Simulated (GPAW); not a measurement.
# BaF2 (Frankdicksonite, Fm-3m): the F K absorption edge, part 2 of 2

Aim: the near-edge shape at the F K edge of BaF2 (Frankdicksonite, Fm-3m), and what the core hole does to it.

GPAW 26.7.0; X-ray absorption from dipole matrix elements to empty bands, plane-wave PAW PBE.

So far. Step 2 (Ground state of the crystal): The mesh shows a gap of 6.80 eV, so the hole is first treated in a charged cell, without the excited electron. Step 3 (Spectrum without a core hole, F atom 2): Main maxima below 24 eV (height): 1.0 eV (1.41), 3.0 eV (1.31), 4.8 eV (2.79), 7.6 eV (1.20), 14.1 eV (1.05) and 18.7 eV (1.26). A K edge sees empty p states on the absorber.

## (5) Spectrum with FCH, F atom 2

The holes are 7.6 Å apart. In GPAW the data set carries the hole's charge, so charge=0 means a charged cell and charge=-1 a neutral one. The excited electron is left out and a uniform background balances the charge. After the field has converged, empty bands are computed with the density fixed and the dipole matrix elements are summed.

File xas.py:

```python
import numpy as np
from ase import Atoms
from ase.parallel import parprint, paropen
from gpaw import GPAW, PW, FermiDirac, Mixer, MixerDif, setup_paths
from gpaw.test import gen
setup_paths.insert(0, '.')
gen('F', name='fch1s', xcname='PBE', corehole=(1, 0, 1), write_xml=True)
from gpaw.mpi import world
world.barrier()

atoms = Atoms('Ba6F12',
    cell=[[3.10005, 6.2001, 3.10005],
     [3.10005, -6.2001, 3.10005],
     [3.10005, -3.10005, -6.2001]],
    scaled_positions=[[0, 0, 0],
     [0.66666667, 0, 0.33333333],
     [0.5, 0.5, 0],
     [0.33333333, 0, 0.66666667],
     [0.16666667, 0.5, 0.33333333],
     [0.83333333, 0.5, 0.66666667],
     [0.125, 0.375, 0],
     [0.79166667, 0.375, 0.33333333],
     [0.625, 0.875, 0],
     [0.45833333, 0.375, 0.66666667],
     [0.29166667, 0.875, 0.33333333],
     [0.95833333, 0.875, 0.66666667],
     [0.375, 0.125, 0],
     [0.04166667, 0.125, 0.33333333],
     [0.875, 0.625, 0],
     [0.70833333, 0.125, 0.66666667],
     [0.54166667, 0.625, 0.33333333],
     [0.20833333, 0.625, 0.66666667]],
    pbc=True)
atoms.calc = calc = GPAW(legacy_gpaw=True, mode=PW(500), xc='PBE', setups={6: 'fch1s'},
    kpts={'size': (2, 2, 2), 'gamma': True}, occupations=FermiDirac(0.02),
    charge=0, mixer=Mixer(0.1, 5, 50), maxiter=150,
    convergence={'density': 0.0001}, txt='scf.txt')
energy = atoms.get_potential_energy() + calc.get_reference_energy()
ef = calc.get_fermi_level()
out = dict(energy=energy, fermi=ef, forces=atoms.get_forces().tolist())
parprint(f'all-electron energy {energy:.4f} eV, Fermi level {ef:.4f} eV')
ev = np.array([[calc.get_eigenvalues(k, s) for k in range(len(calc.get_ibz_k_points()))] for s in range(calc.get_number_of_spins())])
out['homo'], out['lumo'], out['counts'] = ev[ev < ef].max(), ev[ev > ef].min(), sorted(set((ev < ef).sum((0, 2)).tolist()))
out['filled'] = (ev[:, 0] < ef).sum(1).tolist()

from ase.units import Ha
from gpaw.xas import dipole_matrix_elements
nb = int(calc.get_number_of_electrons() / 2) + 215
top, nb = nb, nb + 8 + nb // 12
nscf = calc.fixed_density(kpts={'size': (3, 2, 3), 'gamma': True}, nbands=nb,
    convergence={'bands': top, 'eigenstates': 1e-5}, maxiter=60, txt='nscf.txt')
cell = atoms.cell.array
ops = [cell.T @ U.T @ np.linalg.inv(cell.T) for U in nscf.wfs.kd.symmetry.op_scc]
filled = [72]  # bands filled in the ground state, by spin
E = np.arange(-6, 34, 0.1)
fwhm = np.interp(E, [4, 25], [0.9, 3.5])
Y, X, zero, highest = 0, 0, 1e9, 1e9
for spin in range(nscf.get_number_of_spins()):
    wfs = nscf.wfs
    A = dipole_matrix_elements(wfs.setups[6])
    eps = np.zeros((wfs.kd.nibzkpts, nb))
    d = np.zeros((3, A.shape[1], wfs.kd.nibzkpts, nb), complex)
    for kpt in wfs.kpt_u:
        if kpt.s == spin and 6 in kpt.P_ani:
            eps[kpt.k] = kpt.eps_n * Ha
            d[:, :, kpt.k] = (kpt.weight * wfs.nspins / 2) ** 0.5 * np.inner(A, kpt.P_ani[6])
    world.sum(eps)
    world.sum(d)
    T = np.einsum('amkn,bmkn->abkn', d, d.conj()).real
    T = sum(np.einsum('ai,ijkn,bj->abkn', R, T, R) for R in ops) / len(ops)
    empty = np.ones_like(eps, bool) & (np.arange(nb) >= filled[spin])
    zero, highest = min(zero, eps[empty].min()), min(highest, eps[:, top - 1].min())
    lines = [(eps, T, empty)] if spin == 0 else lines + [(eps, T, empty)]
for eps, T, empty in lines:
    f = np.einsum('aakn->akn', T).reshape(3, -1)
    x = eps.ravel() - zero
    w = np.interp(x, E, fwhm) / 2.35482
    g = np.exp(-0.5 * ((E[:, None] - x) / w) ** 2) / (w * (2 * np.pi) ** 0.5)
    Y = Y + (f * empty.ravel()) @ g.T
    X = X + (f * ~empty.ravel()) @ g.T
out.update(E=E.round(2).tolist(), xas=Y.tolist(), xes=X.tolist(), zero=zero, valid=highest - zero, nk=len(eps), nb=nb)
for i in range(0, len(E), 10):
    parprint(f'{E[i]:7.2f}', *(f'{v:10.3e}' for v in Y[:, i]))
import json
with paropen('out.json', 'w') as f:
    json.dump(out, f)
```

The run is started by

```console
OMP_NUM_THREADS=1 mpirun -n 4 gpaw python xas.py
```

Numbers of over 12 decimals in the logs are rounded to 6 here.

The program printed:

```text
Input parameters:
  convergence: {density: 0.0001}
  kpts: {gamma: True,
         size: (2, 2, 2)}
  maxiter: 150
  mixer: {backend: pulay,
          beta: 0.1,
          method: separate,
          nmaxold: 5,
          weight: 50}
  mode: {ecut: 500.0,
         name: pw}
  occupations: {fixmagmom: False,
                name: fermi-dirac,
                width: 0.02}
  setups: {6: fch1s}
  xc: PBE

Initialize ...

[... PAW data sets ...]

Reference energy: -1359527.979678  # eV

Spin-paired calculation

[... convergence settings ...]
Symmetries present (total): 2
  [... symmetry matrices ...]

8 k-points: 2 x 2 x 2 Monkhorst-Pack grid + [1/4,1/4,1/4]
6 k-points in the irreducible part of the Brillouin zone
       k-points in crystal coordinates                weights
   0:     0.00000000    0.00000000    0.00000000          1/8
   1:     0.00000000    0.00000000    0.50000000          1/8
   2:     0.00000000    0.50000000    0.00000000          1/8
   3:     0.00000000    0.50000000    0.50000000          1/8
   4:     0.50000000    0.00000000    0.50000000          2/8
   5:     0.50000000    0.50000000    0.50000000          2/8

Wave functions: Plane wave expansion
  Cutoff energy: 500.000 eV
  Number of coefficients (min, max): 9029, 9094
  Pulay-stress correction: 0.000000 eV/Ang^3 (de/decut=0.000000)
  Using FFTW library
  Wavefunction extrapolation:
    Improved wavefunction reuse through dual PAW basis

Occupation numbers: Fermi-Dirac:
  width: 0.0200  # eV

Eigensolver
   Davidson(niter=2)

Densities:
  Coarse grid: 40*40*40 grid
  Fine grid: 80*80*80 grid
  Total Charge: 1.000000

Density mixing:
  Method: separate
  Backend: pulay
  Linear mixing parameter: 0.1
  old densities: 5
  Width of damping distribution: 1.1
  Damping of long wavelength oscillations: 50

[... Hamiltonian set-up ...]
Number of atoms: 18
Number of atomic orbitals: 78
Number of bands in calculation: 78
Number of valence electrons: 144
Bands to converge: occupied

... initialized

Initializing position-dependent things.

Density initialized from atomic densities
Creating initial wave functions:
  78 bands from LCAO basis set

                      F

                    F
                  Ba
               F      F
                   Ba
             F      F       F
          Ba             Ba
                   F  F
                Ba
             F      F
                  Ba
                   F

Atomic positions and initial magnetic moments

Positions:
   0 Ba     0.000000    0.000000    0.000000    ( 0.0000,  0.0000,  0.0000)
   1 Ba     3.100050    3.100050    0.000000    ( 0.0000,  0.0000,  0.0000)
   2 Ba     3.100050    0.000000    3.100050    ( 0.0000,  0.0000,  0.0000)
   3 Ba     3.100050   -0.000000   -3.100050    ( 0.0000,  0.0000,  0.0000)
   4 Ba     3.100050   -3.100050    0.000000    ( 0.0000,  0.0000,  0.0000)
   5 Ba     6.200100   -0.000000   -0.000000    ( 0.0000,  0.0000,  0.0000)
   6 F      1.550025   -1.550025    1.550025    ( 0.0000,  0.0000,  0.0000)
[...]
15 F      4.650075    1.550025   -1.550025    ( 0.0000,  0.0000,  0.0000)
  16 F      4.650075   -1.550025    1.550025    ( 0.0000,  0.0000,  0.0000)
  17 F      4.650075   -4.650075   -1.550025    ( 0.0000,  0.0000,  0.0000)

Unit cell:
           periodic     x           y           z      points  spacing
  1. axis:    yes    3.100050    6.200100    3.100050    40     0.1572
  2. axis:    yes    3.100050   -6.200100    3.100050    40     0.1790
  3. axis:    yes    3.100050   -3.100050   -6.200100    40     0.1644

  Lengths:   7.593541   7.593541   7.593541
  Angles:   80.405932 120.000000 109.471221

Effective grid spacing dv^(1/3) = 0.1774

iter:   1  -131.491810
iter:   2  -127.053621   -0.87  -1.08
iter:   3  -122.026227   -0.38  -1.17
iter:   4  -122.037412   -1.30  -1.41
iter:   5  -122.193307   -1.30  -1.61
iter:   6  -122.055756   -1.98  -2.04
iter:   7  -122.004059   -2.65  -2.30
iter:   8  -121.994125c  -2.62  -2.52
iter:   9  -121.993415c  -3.14  -2.76
iter:  10  -121.989443c  -3.90  -2.88
iter:  11  -121.989960c  -3.95  -3.32
iter:  12  -121.989433c  -4.61  -3.32
iter:  13  -121.989423c  -5.99  -3.72
iter:  14  -121.989406c  -5.78  -3.81
iter:  15  -121.989401c  -6.18  -4.17c
iter:  16  -121.989398c  -7.39  -4.33c
iter:  17  -121.989398c  -7.49c -4.43c

Converged after 17 iterations.

Dipole moment: (-0.575490, -0.739674, -0.575490) |e|*Ang

Energy contributions relative to reference atoms: (reference = -1359527.979678)

Kinetic:       +113.843237
Potential:     -127.122276
External:        +0.000000
XC:            -111.257806
Entropy (-ST):   -0.000000
Local:           +2.547448
SIC:             +0.000000
--------------------------
Free energy:   -121.989398
Extrapolated:  -121.989398

Showing only first 2 kpts
 Kpt  Band  Eigenvalues  Occupancy
  0    70      2.09202    2.00000
  0    71      2.09295    2.00000
  0    72      8.41564    0.00000
  0    73      9.31839    0.00000

  1    70      2.09421    2.00000
  1    71      2.13326    2.00000
  1    72      8.96592    0.00000
[...]
Fermi level: 3.70631

Gap: 6.282 eV
Transition (v -> c):
  (s=0, k=1, n=71, [0.00, 0.00, 0.50]) -> (s=0, k=0, n=72, [0.00, 0.00, 0.00])
Direct/indirect transitions are different
Direct gap: 6.323 eV
Transition at: (s=0, k=0, n=71, [0.00, 0.00, 0.00])

Forces in eV/Ang:
  0 Ba   -0.99726    0.95388   -0.99726
  1 Ba    0.00355    0.03894   -0.03998
  2 Ba    1.00234    0.95763    1.00234
  3 Ba   -0.03998    0.03894    0.00355
  4 Ba    1.05134   -0.99976   -1.01166
  5 Ba   -1.01166   -0.99976    1.05134
  6 F     0.00022    0.00172    0.00022
[...]
15 F     0.56271   -0.02786    0.02603
 16 F    -0.42063    0.15061   -0.15059
 17 F    -0.15059    0.15061   -0.42063
Scalar-relativistic atomic PBE calculation for F (Fluorine, Z=9)
Core hole in 1s state (1s occupation: 1.0)
300 radial gridpoints.
|------------------------------------------------|
|------------------------------------------------|
[... the atom generator's iteration count ...]

Energy contributions:
-------------------------
Kinetic:      +73.588488
XC:            -7.935782
Potential:   -139.373169
-------------------------
Total:        -73.720463

state      eigenvalue         ekin         rmax
-----------------------------------------------
1s^1.0 :   -27.692732    39.310127        0.112
2s^2.0 :    -1.892673     5.152084        0.708
2p^5.0 :    -1.207400     4.794839        0.607
-----------------------------------------------
(units: Bohr and Hartree)

Generating PAW setup
Kinetic energy of the core from tauc = 39.350845
Cutoffs:
rc(s)=1.200
rc(p)=1.200
rc(d)=1.200
rc(vbar)=1.080
rc(comp)=1.200
rc(nct)=1.200

Kinetic energy of the core states: 39.310127
Charge: 1.0
Core electrons: 1.0
Valence electrons: 7.0
Pseudo-core charge: 0.000097
Shape function alpha=6.944
Pseudo-electron charge 5.400158
state    eigenvalue         norm
--------------------------------
2s(2) :    -1.892673     1.038845
*s    :    -0.892673
2p(5) :    -1.207400     0.664474
*p    :    -0.207400
*d    :     0.000000
--------------------------------

Diagonalizing with gridspacing h=0.050

state   all-electron     PAW
-------------------------------
2s:      -1.892673    -1.894840
2p:      -1.207400    -1.210195
*d:                   -0.059772
*f:                   -0.013415
-------------------------------
all-electron energy -1359649.9691 eV, Fermi level 3.7063 eV
[...]
31.00  3.402e-05  3.396e-05  3.402e-05
  32.00  2.773e-05  2.724e-05  2.773e-05
  33.00  2.327e-05  2.250e-05  2.327e-05
```

The job ended after 4.3 min (4 MPI ranks of Arm Neoverse V2, shared host; peak memory 0.6 GiB; 17 min of CPU time).

The F K spectrum, F atom 2, full core hole (charged cell) (energy from the lowest empty level; intensity scaled to a mean of 1 over the first 20 eV):

```csv
E (eV),intensity
-2.0,0.00
-0.5,0.01
1.0,1.97
2.5,1.11
4.0,2.07
5.5,0.37
7.0,0.80
8.5,0.80
10.0,0.71
11.5,0.68
13.0,0.82
14.5,1.08
16.0,1.01
17.5,1.17
19.0,1.04
20.5,0.63
22.0,0.70
23.5,1.04
25.0,1.15
26.5,1.02
28.0,1.11
29.5,1.25
31.0,1.05
```

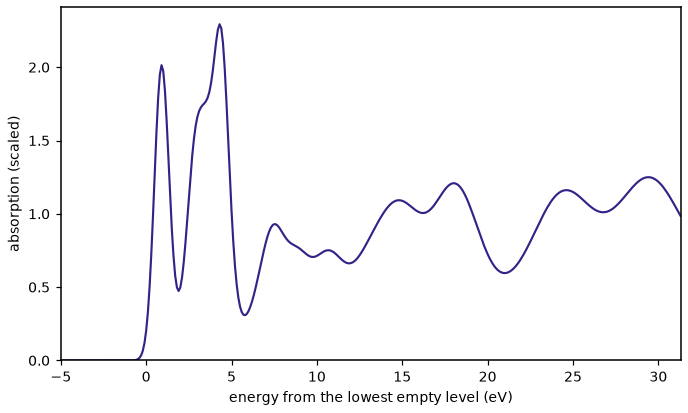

The F K edge, F atom 2, full core hole (charged cell): main maxima at 0.9, 4.3 and 18.0 eV.

Main maxima below 24 eV (height): 0.9 eV (2.01), 4.3 eV (2.29), 7.5 eV (0.93), 10.7 eV (0.75), 14.8 eV (1.09) and 18.0 eV (1.21). 

The hole costs E(hole) − E(ground) = 686.89 eV, and the lowest empty level of the hole cell on the spectrum's mesh lies at 8.42 eV, which puts the zero at 695.30 eV. One term is added: -9.97 eV, since the hole is spin-paired here and a spin-polarised one costs that much less in the free atom (computed apart). The photon energy is then 685.33 eV. The functional and the charged cell's background leave an error of a few eV in such absolute values.

## (6) Excitation energy, F atom 2

With the excited electron kept in the cell the system stays neutral, and the energy difference is an excitation energy by itself. In a small cell that electron takes up a good share of the lowest empty band, or all of one, which shifts the value from the true onset.

Changed against the first core-hole run: core hole to XCH, with the smearing that suits a partly filled band.

File scf.py:

```python
import numpy as np
from ase import Atoms
from ase.parallel import parprint, paropen
from gpaw import GPAW, PW, FermiDirac, Mixer, MixerDif, setup_paths
from gpaw.test import gen
setup_paths.insert(0, '.')
gen('F', name='fch1s', xcname='PBE', corehole=(1, 0, 1), write_xml=True)
from gpaw.mpi import world
world.barrier()

atoms = Atoms('Ba6F12',
    cell=[[3.10005, 6.2001, 3.10005],
     [3.10005, -6.2001, 3.10005],
     [3.10005, -3.10005, -6.2001]],
    scaled_positions=[[0, 0, 0],
     [0.66666667, 0, 0.33333333],
     [0.5, 0.5, 0],
     [0.33333333, 0, 0.66666667],
     [0.16666667, 0.5, 0.33333333],
     [0.83333333, 0.5, 0.66666667],
     [0.125, 0.375, 0],
     [0.79166667, 0.375, 0.33333333],
     [0.625, 0.875, 0],
     [0.45833333, 0.375, 0.66666667],
     [0.29166667, 0.875, 0.33333333],
     [0.95833333, 0.875, 0.66666667],
     [0.375, 0.125, 0],
     [0.04166667, 0.125, 0.33333333],
     [0.875, 0.625, 0],
     [0.70833333, 0.125, 0.66666667],
     [0.54166667, 0.625, 0.33333333],
     [0.20833333, 0.625, 0.66666667]],
    pbc=True)
atoms.calc = calc = GPAW(legacy_gpaw=True, mode=PW(500), xc='PBE', setups={6: 'fch1s'},
    kpts={'size': (2, 2, 2), 'gamma': True}, occupations=FermiDirac(0.04),
    charge=-1, mixer=Mixer(0.1, 5, 50), maxiter=150,
    convergence={'density': 0.0001}, txt='scf.txt')
energy = atoms.get_potential_energy() + calc.get_reference_energy()
ef = calc.get_fermi_level()
out = dict(energy=energy, fermi=ef, forces=atoms.get_forces().tolist())
parprint(f'all-electron energy {energy:.4f} eV, Fermi level {ef:.4f} eV')
ev = np.array([[calc.get_eigenvalues(k, s) for k in range(len(calc.get_ibz_k_points()))] for s in range(calc.get_number_of_spins())])
out['homo'], out['lumo'], out['counts'] = ev[ev < ef].max(), ev[ev > ef].min(), sorted(set((ev < ef).sum((0, 2)).tolist()))
out['filled'] = (ev[:, 0] < ef).sum(1).tolist()
import json
with paropen('out.json', 'w') as f:
    json.dump(out, f)
```

The run is started by

```console
OMP_NUM_THREADS=1 mpirun -n 4 gpaw python scf.py
```

The program printed:

```text
Input parameters:
  charge: -1
  convergence: {density: 0.0001}
  kpts: {gamma: True,
         size: (2, 2, 2)}
  maxiter: 150
  mixer: {backend: pulay,
          beta: 0.1,
          method: separate,
          nmaxold: 5,
          weight: 50}
  mode: {ecut: 500.0,
         name: pw}
  occupations: {fixmagmom: False,
                name: fermi-dirac,
                width: 0.04}
  setups: {6: fch1s}
  xc: PBE

[...]
2s(2) :    -1.892673     1.038845
*s    :    -0.892673
2p(5) :    -1.207400     0.664474
*p    :    -0.207400
*d    :     0.000000
--------------------------------

Diagonalizing with gridspacing h=0.050

state   all-electron     PAW
-------------------------------
2s:      -1.892673    -1.894840
2p:      -1.207400    -1.210195
*d:                   -0.059772
*f:                   -0.013415
-------------------------------
all-electron energy -1359641.2479 eV, Fermi level 8.8556 eV
[key lines of the parts left out:]
Converged after 23 iterations.
Dipole moment: (-0.473840, -0.660456, -0.473840) |e|*Ang
Free energy:   -113.275068
Fermi level: 8.85564
```

Run time: 51 s. Hardware: 4 MPI ranks; peak memory 0.29 GiB; 3.4 min of CPU time.

The total-energy difference is 695.61 eV. With the free-atom term of -9.97 eV for this edge, the photon energy is 685.64 eV.

## (7) With and without the hole

Both curves are counted from their own zero, so only the shift of weight within the empty states shows.

```csv
E (eV),no hole,FCH
-2.0,0.00,0.00
-1.0,0.00,0.00
0.0,0.10,0.20
1.0,1.41,1.97
2.0,0.50,0.50
3.0,1.31,1.66
4.0,1.19,2.07
5.0,2.63,1.02
6.0,0.75,0.34
7.0,0.93,0.80
8.0,1.14,0.87
9.0,0.81,0.76
10.0,0.84,0.71
11.0,0.65,0.74
12.0,0.62,0.66
13.0,0.86,0.82
14.0,1.05,1.02
15.0,0.88,1.09
16.0,0.68,1.01
17.0,0.82,1.08
18.0,1.16,1.21
19.0,1.24,1.04
20.0,0.92,0.73
21.0,0.61,0.60
22.0,0.51,0.70
23.0,0.58,0.93
24.0,0.76,1.13
25.0,0.92,1.15
26.0,0.96,1.05
27.0,0.91,1.02
28.0,0.93,1.11
29.0,1.06,1.23
30.0,1.19,1.22
31.0,1.16,1.05
```

With each curve scaled to its own mean, the area from −2 to 6 eV with the hole is 7.6 against 7.5, and the centre of weight from −1 to 20 eV moves by -0.1 eV (first and strongest maxima below 20 eV: 1.0 eV (1.41), 3.0 eV (1.31) and 4.8 eV (2.79) without the hole, 0.9 eV (2.01), 4.3 eV (2.29) and 18.0 eV (1.21) with it); the shape changes all the same, by 38 % r.m.s.

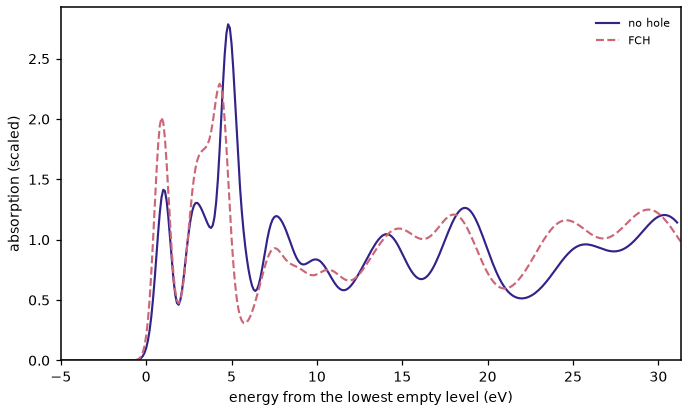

The F K edge with and without the core hole, each from its own zero; the highest intensity below 16 eV lies at 4.3 eV with the hole.

## (8) Runs not followed above

These runs aren't followed: redraws of a spectrum that repeat one shown, runs with a planted fault or a state judged unsound, or a program's part that gave no sound spectrum.

| program | step | status | elapsed |
| --- | --- | --- | --- |
| GPAW | spectrum with FCH | converged | 4.3 min |

## (9) Summary of results

```json
{
 "absorber and edge": "F K, atom 2 of the ground-state input (counted from 1)",
 "surroundings": "4 Ba at 2.68 Å (tetrahedral, site symmetry -43m)",
 "highest intensity below 16 eV": "4.3 eV above the zero, height 2.29",
 "photon energy of the zero, with the added terms": "685.3 eV (raw 695.3 eV; uncertain by a few eV)"
}
```

**Reading.** The F K edge of atom 2, with 4 Ba at 2.68 Å (tetrahedral, site symmetry -43m), has its highest intensity of the first 16 eV at 4.3 eV above the zero, near 690 eV in photon energy (uncertain by a few eV), 2.3 times the mean level of the first 20 eV (Gaussian full width 0.9 eV up to 4 eV, rising linearly to 3.5 eV at 25 eV). With each curve scaled to its own mean, the area from −2 to 6 eV with the hole is 7.6 against 7.5, and the centre of weight from −1 to 20 eV moves by -0.1 eV (first and strongest maxima below 20 eV: 1.0 eV (1.41), 3.0 eV (1.31) and 4.8 eV (2.79) without the hole, 0.9 eV (2.01), 4.3 eV (2.29) and 18.0 eV (1.21) with it); the shape changes all the same, by 38 % r.m.s. The neutral-cell energy lies +0.3 eV from the charged-cell zero, a gap made of the charged-cell error and of where the added electron settles. 1 further run of this session is left out of this account as redundant. The mesh is coarse (0.44 Å⁻¹ between points), so small maxima may be mesh ripples. The structure is a published determination, not relaxed.

[Banner, clock and machine lines of the logs are left out without a mark of their own.]

[Logs are printed without paths, hosts, clocks, repeated set-up lines and the standing remarks that a program may print on its own settings, such as how far it seeks lower states.]

[Hosts, paths, dates, database ids (printed as entryN), source tags and the programs' standing remarks are cut or masked in the printed files.]

[Lists of maxima count a maximum above −3 eV only where it reaches 4 % of the highest in the window and stands out from its surroundings by 2 % of it (1.5 % where it reaches 55 %); shoulders and weaker maxima are passed over, and of the rest the first, up to two pre-edge ones and the few strongest are named.]
